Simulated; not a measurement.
**Ba_Ga in GaN (F-43m), charge +1**

One charge state (+1) of a substitutional impurity in GaN (F-43m), run in a cell of 54 host atoms with 1 Ga taken out and 1 Ba put in.

Main program and level: unnamed code; plane-wave PAW DFT, r2SCAN; relaxation and single points of a defect supercell at fixed charge in a uniform background.

**1. The structure**

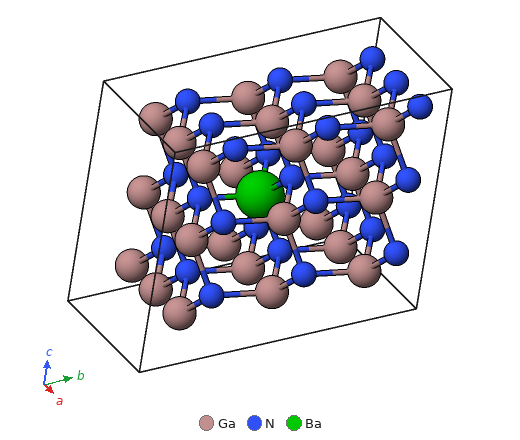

The starting structure, seen slightly off an axis (gallium pink, nitrogen blue, barium green).

The cell holds 54 atoms: 26 Ga, 27 N and 1 Ba. Its edges and angles: a = 9.542 Å, b = 9.542 Å, c = 9.542 Å, α = 60.0°, β = 60.0°, γ = 60.0°. It derives from GaN (space group F-43m). Nearest the centre at fractional (0.333, 0.667, 0.667): Ba35 at 0.00 Å, N30 at 1.95 Å, N18 at 1.95 Å, N34 at 1.95 Å, N36 at 1.95 Å, Ga33 at 3.18 Å, Ga17 at 3.18 Å, Ga29 at 3.18 Å. The cell carries charge +1.

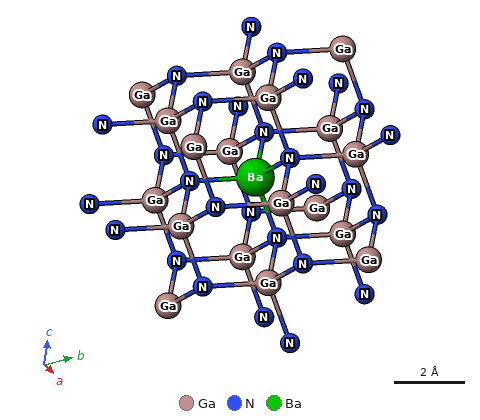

The atoms within 5 Å of the centre.

Structure file:

```xyz
54
Lattice="0.0000 6.7473 6.7473 6.7473 0.0000 6.7473 6.7473 6.7473 0.0000" Properties=species:S:1:pos:R:3 pbc="T T T"
Ga    0.0000    0.0000    0.0000
N     1.1245    1.1245    1.1245
Ga    2.2491    2.2491    0.0000
N     3.3736    3.3736    1.1245
Ga    4.4982    4.4982    0.0000
N     5.6227    5.6227    1.1245
Ga    2.2491    0.0000    2.2491
N     3.3736    1.1245    3.3736
Ga    4.4982    2.2491    2.2491
N     5.6227    3.3736    3.3736
Ga    6.7473    4.4982    2.2491
N     7.8718    5.6227    3.3736
Ga    4.4982    0.0000    4.4982
N     5.6227    1.1245    5.6227
Ga    6.7473    2.2491    4.4982
N     7.8718    3.3736    5.6227
Ga    8.9964    4.4982    4.4982
N    10.1209    5.6227    5.6227
Ga    0.0000    2.2491    2.2491
N     1.1245    3.3736    3.3736
Ga    2.2491    4.4982    2.2491
N     3.3736    5.6227    3.3736
Ga    4.4982    6.7473    2.2491
N     5.6227    7.8718    3.3736
Ga    2.2491    2.2491    4.4982
N     3.3736    3.3736    5.6227
Ga    4.4982    4.4982    4.4982
N     5.6227    5.6227    5.6227
Ga    6.7473    6.7473    4.4982
N     7.8718    7.8718    5.6227
Ga    4.4982    2.2491    6.7473
N     5.6227    3.3736    7.8718
Ga    6.7473    4.4982    6.7473
N     7.8718    5.6227    7.8718
Ba    8.9964    6.7473    6.7473
N    10.1209    7.8718    7.8718
Ga    0.0000    4.4982    4.4982
N     1.1245    5.6227    5.6227
Ga    2.2491    6.7473    4.4982
N     3.3736    7.8718    5.6227
Ga    4.4982    8.9964    4.4982
N     5.6227   10.1209    5.6227
Ga    2.2491    4.4982    6.7473
N     3.3736    5.6227    7.8718
Ga    4.4982    6.7473    6.7473
N     5.6227    7.8718    7.8718
Ga    6.7473    8.9964    6.7473
N     7.8718   10.1209    7.8718
Ga    4.4982    4.4982    8.9964
N     5.6227    5.6227   10.1209
Ga    6.7473    6.7473    8.9964
N     7.8718    7.8718   10.1209
Ga    8.9964    8.9964    8.9964
N    10.1209   10.1209   10.1209
```

Screening for the image-charge correction: ε∞ = 6.00, ε0 = 10.56, computed on the host (DFPT, PBEsol, on the r2SCAN cell), and a cell off the functional's own equilibrium shifts the ionic part.

The cell's shortest repeat is 9.5 Å.

Spin is on, and the cell's moment is fixed at 2 μB.

**2. Relaxation, r2SCAN**

Random displacements of about 0.05 Å break the site symmetry at the start, so that the relaxation can reach a distorted minimum if there is one. Forces are taken on a 2×2×2 shifted mesh. The cell holds 1 electron fewer than the neutral one, with a uniform background that keeps it neutral on the whole. The moment is locked at 2 μB to get this spin state; other moments, where tried, are runs of their own.

File qp1_M2.relax/input.yaml:

```yaml
crystal:
  lattice:
    - [0.0, 2.24909694, 2.24909694]
    - [2.24909694, 0.0, 2.24909694]
    - [2.24909694, 2.24909694, 0.0]
  atoms:
    - { symbol: Ga, position: [0.0, 0.0, 0.0] }
    - { symbol: "N", position: [0.25, 0.25, 0.25] }
  supercell: [3, 3, 3]
  defects: [{ substitution: { at: 34, symbol: Ba } }]
total_charge: 1
basis:
  ecutwfc: 500
  xc_grid: 2
hamiltonian:
  xc: r2scan
  pseudopotentials: { kind: paw, paw: { folder: soft_1 } }
kpoints:
  mp_grid: { grid: [2, 2, 2], shift: [0.5, 0.5, 0.5] }
magnetization:
  spin_polarized: true
  initial_magnetization: 2
  spin_locking: { lock_magnetization: hard }
scf:
  occupations: { method: fixed }
  max_iter: 100
output:
  forces: true
  charged_corrections: { epsilon: 6.0, static_epsilon: 10.56 }
relax:
  f_tol: 0.02
  max_steps: 80
  random_displacement: { amplitude: 0.05, seed: 3901 }
checkpoint:
  write: "../qp1_M2.relax.run"
  compress: false
  write_wavefunctions: true
  write_every: 100000
```

On the command line:

```bash
dft run input.yaml --threads 4 --pin off --max-ram 15073MiB --backend cpu --events-out ev --progress --plain --runs-dir out
```

Numbers of over 12 decimals in the logs are rounded to 6 here.

What it wrote:

```text
[... repeated set-up lines and file paths are left out, and long positions are rounded to six places ...]
Warning: This run holds its total moment fixed (magnetization.spin_locking.lock_magnetization: hard) and mixes its density by anderson or broyden (scf.mixing.algorithm, typed or taken by auto). [...]
Engine: dft, aarch64-unknown-linux-gnu
Pseudopotentials: kind: paw
Pseudopotential: Ga, paw, valence charge 13, recommended cutoff 500 eV (meta_gga), soft_1/Ga.paw
Pseudopotential: N, paw, valence charge 5, recommended cutoff 500 eV (meta_gga), soft_1/N.paw
Pseudopotential: Ba, paw, valence charge 10, recommended cutoff 500 eV (meta_gga), soft_1/Ba.paw
Functional definition: r2SCAN
  parameter k0 = 0.174
  parameter k1 = 0.065
  parameter a1 = 4.9479
  exchange = r2scan_x(k0 = k0, k1 = k1, a1 = a1)
  correlation = r2scan_c
Crystal: 54 atoms, lattice volume = 614.353 Å³
Basis set: ecut = 500 eV, 15593 PW (Γ), exchange–correlation on 144×144×144 points (8 copies of the dense FFT grid, shifted against one another)
Bands: 296, of which v1, the nominal top of the filled ones, is band 241 counted from 1 (240 counted from 0)
Symmetry: 1 space group operations
k-points: 4 of 8 (time reversal used)
Non-local potential: Ga, projectors of the file, l = 0: 2, l = 1: 2, l = 2: 3, l = 3: 1
Non-local potential: N, projectors of the file, l = 0: 2, l = 1: 2, l = 2: 1
Non-local potential: Ba, projectors of the file, l = 0: 3, l = 1: 2, l = 2: 2, l = 3: 2
PAW form: soft (Blöchl's): semilocal exchange-correlation on the pseudo side does not see the compensation charge
PAW frozen core: Ga, regenerated for the run's functional (the file was generated under x = pbe(κ = 0.804, μ = 0.219515), c = pbe(β = 0.066725))
PAW frozen core: N, regenerated for the run's functional (the file was generated under x = pbe(κ = 0.804, μ = 0.219515), c = pbe(β = 0.066725))
PAW frozen core: Ba, regenerated for the run's functional (the file was generated under x = pbe(κ = 0.804, μ = 0.219515), c = pbe(β = 0.066725))
PAW one-centre angular grid: Ga, 590 points (default); XC on 160 Gauss nodes
PAW one-centre angular grid: N, 302 points (default); XC on 160 Gauss nodes
PAW one-centre angular grid: Ba, 302 points (default); XC on 160 Gauss nodes
Initial density: superposition of atomic densities (chi_scale 0.1, normalization cell, long waves kept (reshape's long-wave potential 0.11 eV rms))
Starting moments: Σ|m| = 2 μB on 54 of 54 sites
Initial wavefunctions: pseudopotential atomic-orbital guess
Functional: x = r2scan, c = r2scan; τ floored in thin density (d = 2e-4 eV/Å³)
SCF iter   1: F=—  HF=-114953.281674 eV  |F-HF|=—  |Δ(HF+E_count)|=         —  Δρ=6.33e-2 (↑6.16e-2 ↓6.33e-2)  dr2=1.07e2  dr2_τ=2.19e0  dr2_m=1.21e-1  M=2.000 μB ∫|m|=2.048 μB  β_m=1.20  ethr=3.10e-3  ⟨swp⟩=4.2  Hψ=6907  notcnv=0  defer=414
preconditioner: auto → Resta (q_TF=auto, 2.620 Å⁻¹)  ε∞=4.5  [insulator: Δε(μ)=0.129 eV  Ē_g=17.521 eV  n_scr=168 (ndim 8)  ℏωp=32.9 eV  f_vac=0.000  ε∞_Penn≈4.5]
spin=Collinear: Resta preconditioning applied to the charge; magnetization (m = ρ↑ − ρ↓) channel mixes plain (no charge-response kernel on spin).
SCF iter   2: F=—  HF=-114935.581923 eV  |F-HF|=—  |Δ(HF+E_count)|=    1.77e1  Δρ=4.02e-2 (↑4.02e-2 ↓3.90e-2)  dr2=3.17e1  dr2_τ=1.90e-1  dr2_m=2.87e-1  M=2.000 μB ∫|m|=2.468 μB  β_m=1.20  ethr=3.10e-3  ⟨swp⟩=2.9  Hψ=4550  notcnv=0  defer=420  κ⁻¹=1.0e0(r=1)
SCF iter   3: F=—  HF=-114932.426033 eV  |F-HF|=—  |Δ(HF+E_count)|=    3.16e0  Δρ=2.06e-2 (↑1.99e-2 ↓2.06e-2)  dr2=6.35e0  dr2_τ=4.01e-2  dr2_m=6.84e-2  M=2.000 μB ∫|m|=2.343 μB  β_m=1.20  ethr=3.10e-3  ⟨swp⟩=2.6  Hψ=4446  notcnv=0  defer=413  κ⁻¹=1.1e-1(r=2)
SCF iter   4: F=—  HF=-114932.289880 eV  |F-HF|=—  |Δ(HF+E_count)|=   1.36e-1  Δρ=1.09e-2 (↑1.09e-2 ↓1.04e-2)  dr2=1.60e0  dr2_τ=1.49e-2  dr2_m=7.50e-3  M=2.000 μB ∫|m|=2.184 μB  β_m=1.20  ethr=1.32e-3  ⟨swp⟩=2.0  Hψ=2642  notcnv=0  defer=423  κ⁻¹=1.9e-2(r=3)
SCF iter   5: F=—  HF=-114932.292590 eV  |F-HF|=—  |Δ(HF+E_count)|=   2.71e-3  Δρ=4.97e-3 (↑4.67e-3 ↓4.97e-3)  dr2=3.76e-1  dr2_τ=4.29e-3  dr2_m=2.32e-3  M=2.000 μB ∫|m|=2.137 μB  β_m=1.20  ethr=3.33e-4  ⟨swp⟩=2.0  Hψ=3249  notcnv=0  defer=424  κ⁻¹=4.1e-3(r=4)
SCF iter   6: F=—  HF=-114932.313538 eV  |F-HF|=—  |Δ(HF+E_count)|=   2.09e-2  Δρ=1.96e-3 (↑1.96e-3 ↓1.94e-3)  dr2=5.69e-2  dr2_τ=5.53e-4  dr2_m=1.62e-3  M=2.000 μB ∫|m|=2.125 μB  β_m=1.20  ethr=7.80e-5  ⟨swp⟩=2.0  Hψ=3898  notcnv=0  defer=424  κ⁻¹=8.4e-4(r=5)
SCF iter   7: F=—  HF=-114932.335285 eV  |F-HF|=—  |Δ(HF+E_count)|=   2.17e-2  Δρ=1.39e-3 (↑1.39e-3 ↓1.37e-3)  dr2=2.27e-2  dr2_τ=1.49e-4  dr2_m=2.31e-4  M=2.000 μB ∫|m|=2.129 μB  β_m=1.20  ethr=1.18e-5  ⟨swp⟩=2.0  Hψ=3906  notcnv=0  defer=424  κ⁻¹=1.8e-4(r=6)
SCF iter   8: F=—  HF=-114932.345674 eV  |F-HF|=—  |Δ(HF+E_count)|=   1.04e-2  Δρ=7.78e-4 (↑7.76e-4 ↓7.78e-4)  dr2=6.51e-3  dr2_τ=4.66e-5  dr2_m=7.19e-5  M=2.000 μB ∫|m|=2.132 μB  β_m=1.20  ethr=4.70e-6  ⟨swp⟩=2.0  Hψ=3906  notcnv=0  defer=424  κ⁻¹=6.0e-5(r=7)
SCF iter   9: F=—  HF=-114932.348233 eV  |F-HF|=—  |Δ(HF+E_count)|=   2.56e-3  Δρ=3.03e-4 (↑2.92e-4 ↓3.03e-4)  dr2=1.14e-3  dr2_τ=9.66e-6  dr2_m=3.70e-5  M=2.000 μB ∫|m|=2.129 μB  β_m=1.20  ethr=1.35e-6  ⟨swp⟩=2.0  Hψ=4312  notcnv=0  defer=424  κ⁻¹=1.4e-5(r=8)
SCF iter  10: F=—  HF=-114932.348386 eV  |F-HF|=—  |Δ(HF+E_count)|=   1.53e-4  Δρ=1.26e-4 (↑1.26e-4 ↓1.21e-4)  dr2=2.48e-4  dr2_τ=2.11e-6  dr2_m=6.97e-6  M=2.000 μB ∫|m|=2.130 μB  β_m=1.20  ethr=2.36e-7  ⟨swp⟩=2.0  Hψ=3894  notcnv=0  defer=424  κ⁻¹=1.4e-5(r=8)
SCF iter  11: F=—  HF=-114932.348456 eV  |F-HF|=—  |Δ(HF+E_count)|=   7.05e-5  Δρ=5.78e-5 (↑5.44e-5 ↓5.78e-5)  dr2=5.19e-5  dr2_τ=5.13e-7  dr2_m=1.19e-6  M=2.000 μB ∫|m|=2.129 μB  β_m=1.20  ethr=5.15e-8  ⟨swp⟩=2.0  Hψ=3894  notcnv=0  defer=424  κ⁻¹=1.5e-5(r=8)
SCF iter  12: F=—  HF=-114932.348510 eV  |F-HF|=—  |Δ(HF+E_count)|=   5.32e-5  Δρ=2.99e-5 (↑2.99e-5 ↓2.90e-5)  dr2=8.94e-6  dr2_τ=1.29e-7  dr2_m=2.25e-7  M=2.000 μB ∫|m|=2.129 μB  β_m=1.20  ethr=2.07e-9  ⟨swp⟩=2.0  Hψ=8214  notcnv=0  κ⁻¹=1.4e-5(r=8)
SCF iter  13: F=-114932.348537 eV  HF=-114932.348528 eV  |F-HF|=8.58e-6  |Δ(HF+E_count)|=   1.90e-5  Δρ=2.01e-5 (↑2.01e-5 ↓1.97e-5)  dr2=3.68e-6  dr2_τ=4.11e-8  dr2_m=4.42e-8  M=2.000 μB ∫|m|=2.129 μB  ethr=1.86e-9  ⟨swp⟩=3.0  Hψ=6256  notcnv=0
SCF 1 converged in 13 iterations: F = -114932.348537 eV  dr2 = 3.68e-6
  greatest PAW one-centre occupation: 0.994 electrons in one spin orbital (limit 2), on the Ga atom at site 20 (counted from 0), in its partial waves of l = 2
[...]
SCF iter   7: F=—  HF=-114941.412946 eV  |F-HF|=—  |Δ(HF+E_count)|=   4.00e-5  Δρ=2.72e-5 (↑2.50e-5 ↓2.72e-5)  dr2=1.34e-5  dr2_τ=1.36e-7  dr2_m=5.10e-7  M=2.000 μB ∫|m|=2.290 μB  β_m=1.20  ethr=9.76e-9  ⟨swp⟩=2.0  Hψ=3893  notcnv=0  defer=399  κ⁻¹=9.1e-4(r=6)
SCF iter   8: F=—  HF=-114941.412947 eV  |F-HF|=—  |Δ(HF+E_count)|=   1.81e-6  Δρ=1.90e-5 (↑1.72e-5 ↓1.90e-5)  dr2=5.34e-6  dr2_τ=3.57e-8  dr2_m=6.42e-8  M=2.000 μB ∫|m|=2.290 μB  β_m=1.20  ethr=2.78e-9  ⟨swp⟩=2.0  Hψ=3895  notcnv=0  defer=399  κ⁻¹=3.6e-4(r=7)
SCF iter   9: F=—  HF=-114941.412948 eV  |F-HF|=—  |Δ(HF+E_count)|=   1.93e-7  Δρ=1.06e-5 (↑7.74e-6 ↓1.06e-5)  dr2=1.62e-6  dr2_τ=1.76e-8  dr2_m=9.03e-8  M=2.000 μB ∫|m|=2.290 μB  β_m=1.20  ethr=1.11e-9  ⟨swp⟩=2.0  Hψ=3897  notcnv=0  defer=399  κ⁻¹=4.4e-5(r=8)
SCF iter  10: F=—  HF=-114941.412948 eV  |F-HF|=—  |Δ(HF+E_count)|=   2.11e-8  Δρ=5.96e-6 (↑3.87e-6 ↓5.96e-6)  dr2=3.80e-7  dr2_τ=1.10e-8  dr2_m=4.87e-8  M=2.000 μB ∫|m|=2.290 μB  β_m=1.20  ethr=3.36e-10  ⟨swp⟩=2.0  Hψ=3897  notcnv=0  defer=399  κ⁻¹=7.7e-5(r=8)
SCF iter  11: F=—  HF=-114941.412948 eV  |F-HF|=—  |Δ(HF+E_count)|=   1.05e-7  Δρ=4.40e-6 (↑1.93e-6 ↓4.40e-6)  dr2=1.96e-7  dr2_τ=4.42e-9  dr2_m=2.54e-8  M=2.000 μB ∫|m|=2.290 μB  β_m=1.20  ethr=7.88e-11  ⟨swp⟩=2.0  Hψ=3897  notcnv=0  defer=399  κ⁻¹=8.0e-5(r=8)
SCF iter  12: F=—  HF=-114941.412948 eV  |F-HF|=—  |Δ(HF+E_count)|=   1.87e-8  Δρ=2.66e-6 (↑1.55e-6 ↓2.66e-6)  dr2=8.27e-8  dr2_τ=1.37e-9  dr2_m=7.11e-9  M=2.000 μB ∫|m|=2.290 μB  β_m=1.20  ethr=2.07e-11  ⟨swp⟩=1.5  Hψ=6216  notcnv=0  κ⁻¹=2.8e-5(r=8)
SCF iter  13: F=-114941.412948 eV  HF=-114941.412948 eV  |F-HF|=2.22e-8  |Δ(HF+E_count)|=   4.45e-8  Δρ=1.01e-6 (↑8.97e-7 ↓1.01e-6)  dr2=1.28e-8  dr2_τ=1.73e-10  dr2_m=3.02e-10  M=2.000 μB ∫|m|=2.290 μB  ethr=1.72e-11  ⟨swp⟩=3.0  Hψ=6221  notcnv=0
SCF 8 converged in 13 iterations: F = -114941.412948 eV  dr2 = 1.28e-8
relax step   8: F+E_penalty+E_count = -114941.41294771 eV  Δ(F+E_penalty+E_count) = -9.184e-4 eV  max|allowed force component| = 9.802e-3 eV/Å  Δτ_max = 0.0149 Å  (13 SCF iters, accepted)
NSCF: frozen V_eff on 4 k-points
the band table was solved once a step of the walk had ended and its energy, with any forces and stress, was formed, with the checks that follow a solve (9372 applications of the Hamiltonian). They found nothing against the state; [...]
iter 1 solved again at ethr=2.65e-12 eV; its pass at ethr=3.10e-3 eV (dr2=1.28e-8 eV) is discarded
SCF iter   1: F=—  HF=-114941.412948 eV  |F-HF|=—  |Δ(HF+E_count)|=         —  Δρ=1.01e-6 (↑8.96e-7 ↓1.01e-6)  dr2=1.28e-8  dr2_τ=1.73e-10  dr2_m=3.02e-10  M=2.000 μB ∫|m|=2.290 μB  β_m=1.20  ethr=2.65e-12  ⟨swp⟩=2.4  Hψ=8514  notcnv=0
SCF iter   2: F=-114941.412948 eV  HF=-114941.412948 eV  |F-HF|=1.15e-8  |Δ(HF+E_count)|=   1.19e-8  Δρ=7.57e-7 (↑7.24e-7 ↓7.57e-7)  dr2=8.44e-9  dr2_τ=7.27e-11  dr2_m=5.89e-11  M=2.000 μB ∫|m|=2.290 μB  ethr=2.65e-12  ⟨swp⟩=2.0  Hψ=4328  notcnv=0
SCF 9 converged in 2 iterations: F = -114941.412948 eV  dr2 = 8.44e-9
NSCF: frozen V_eff on 4 k-points
the band table was solved once a step of the walk had ended and its energy, with any forces and stress, was formed, with the checks that follow a solve (7031 applications of the Hamiltonian). They found nothing against the state; [...]
SCF converged after 2 iterations
Stability not checked: this state was not tested for a lower state beside it, because the mixer in use, unlike msr1, does not test its closes by its own steps (another_mixer; see scf.mixing.algorithm and scf.lower_state_search)
Magnetization: 2.0000 μB (242.0000 up, 240.0000 down)
Absolute magnetization: 2.2915 μB (∫|ρ↑−ρ↓|, with the PAW one-centre terms)
Spin contamination: 0.0171 ħ² per cell (⟨S²⟩ above its minimum at these occupations)
Per-site moments (μB) at R_I (Å): [(4.1300230314195484e-5, 0.802190), (0.000421945, 0.801897), (3.843199467128268e-5, 0.801883), [... 51 left out ...]
Free energy (F): -114941.412948 eV
Harris-Foulkes:  -114941.412948 eV  (|F-HF|=1.15e-8)
Internal energy: -114941.412948 eV  (E = F + TS)
E sigma→0 (E₀):  -114941.412948 eV
Fermi energy:    10.329638 (↑ 10.005683, ↓ 10.329638) eV
--- Per-component energies (eV) ---
  E_band       = -231.238208
  E_kinetic    = 6554.853338
  E_local      = -37581.482627  (includes V_loc(G=0)·N_el)
  E_nonlocal   = -1247.481872
  E_hartree    = 23756.005596
  E_xc         = -3254.126294
  E_vxc        = -3861.912520  (∫ρ·V_xc dr)
  E_paw        = -61031.258228  (= ΣΔE_a)
  E_vpaw       = -11817.218293  (= ΣTr[D̂ρ^β])
  E_aug_tail   = 0.000484  (compensation charges beyond the density's cutoff)
  E_vtau       = 209.992270  (kinetic-family band-sum trace: ∫τ·v_τ [+ j·A + Jᵃ·Aᵃ] dr)
  E_ewald      = -42120.215816
  E_core_change = -17.707529  (= ΣΔE_core)
  E_smearing   = -0.000000  (= −TS)
  E_closure    = -0.000000  (closes the sum)
  E_deformation_potential = 18.738240  (in the stress; not in F)
  Σ components = -114941.412948   (vs F -114941.412948, Δ=0.00e0)
--- Forces (eV/Å), atoms counted from 1 ---
  atom   1  Ga    -0.00144517    -0.00119000     0.00118091
  atom   2  N      0.00027483     0.00011150    -0.00073855
  [... 14 atoms left out ...]
  atom  17  Ga    -0.00012212    -0.00291345     0.00401470
  atom  18  N     -0.00147900     0.00119230     0.00985501
  [... 6 atoms left out ...]
  atom  25  Ga    -0.00044027     0.00605822    -0.00942599
  [... 3 atoms left out ...]
  atom  29  Ga    -0.00531665    -0.00180394    -0.00477822
  atom  30  N      0.00483793    -0.00943057     0.00818387
  [... 2 atoms left out ...]
  atom  33  Ga     0.00727384     0.00816048     0.00538514
  atom  34  N      0.00546762     0.00170692    -0.00665124
  atom  35  Ba    -0.00592910     0.00414861    -0.00198156
  atom  36  N      0.00312339    -0.00572740    -0.00156010
  [... 10 atoms left out ...]
  atom  47  Ga    -0.00872217     0.00527608    -0.00208539
  [... 7 atoms left out ...]
  max |Σ_I F_I| component: 4.02e-3 eV/Å
--- Charged-cell corrections in eV (Makov–Payne, q = +1.000 e, ε = 10.560) ---
  F (periodic)     = -114941.412948  (uncorrected; the corrections below are reported, never added to it)
  E_corr1          = +0.231646  (monopole, q²α_M/2εL)
  F Makov-Payne    = -114941.181302  (F + E_corr1; no measured alignment; for a localised charge, not one spread in a band: unchecked)
  no potential alignment in this run, which stands beside a crystal: run the host's input off dft write-host-input, and read the two finished runs by dft place-levels (neither reads a slab, a wire or a sheet, whose cell leaves a vacuum)
--- Band table (eV; the first three rows and the last of 8) ---
  k-point 0 ↑: bands = ["-16.3668", "-7.0047", "-6.7736", "-6.6659", [... 288 left out ...] "19.0814", "19.1206", "19.1842", "19.5154"]
  k-point 1 ↑: bands = ["-16.3667", "-6.9846", "-6.7521", "-6.6190", [... 288 left out ...] "18.9723", "18.9947", "19.0737", "19.5054"]
  [... further k-points left out ...]
--- Relaxed structure (8 steps of the walk, 7 accepted, 0 SCFs on fresh bases) ---
  F+E_penalty+E_count = -114941.41294771 eV   max|allowed force component| = 9.802e-3 eV/Å
  atoms:
    - { symbol: Ga, position: [0.000738, -0.002229, 0.001132] }
    - { symbol: N, position: [0.084385, 0.081349, 0.083595] }
    [... 14 atoms left out ...]
    - { symbol: Ga, position: [-0.007411, 0.661788, 0.666426] }
    - { symbol: N, position: [0.021279, 0.767149, 0.772035] }
    [... 6 atoms left out ...]
    - { symbol: Ga, position: [0.335052, 0.331274, -0.000150] }
    [... 3 atoms left out ...]
    - { symbol: Ga, position: [0.335141, 0.330476, 0.667669] }
    - { symbol: N, position: [0.427034, 0.387589, 0.759584] }
    [... 2 atoms left out ...]
    - { symbol: Ga, position: [0.333872, 0.661832, 0.325019] }
    - { symbol: N, position: [0.439610, 0.767292, 0.353608] }
    - { symbol: Ba, position: [0.322597, 0.694079, 0.654989] }
    - { symbol: N, position: [0.437878, 0.764425, 0.770244] }
    [... 10 atoms left out ...]
    - { symbol: Ga, position: [0.667340, 0.331244, 0.667598] }
    [... 7 atoms left out ...]
```

It took 22 min on 4 threads of Arm Neoverse V2, shared host; peak memory 6.1 GiB; 84 min of CPU time.

(Continued in part 2 of 2.)

[Logs are printed without paths, hosts, clocks, repeated set-up lines and the standing remarks that a program may print on its own settings, such as how far it seeks lower states.]

[Hosts, paths, dates, database ids (printed as entryN), source tags and the programs' standing remarks are cut or masked in the printed files.]

[A defect's name tells the site on which it was built; relaxed atoms can leave that site.]

[For some hosts the program warned that the k-mesh of the response run may be too coarse for force constants and the static dielectric constant; such warnings are not shown here.]
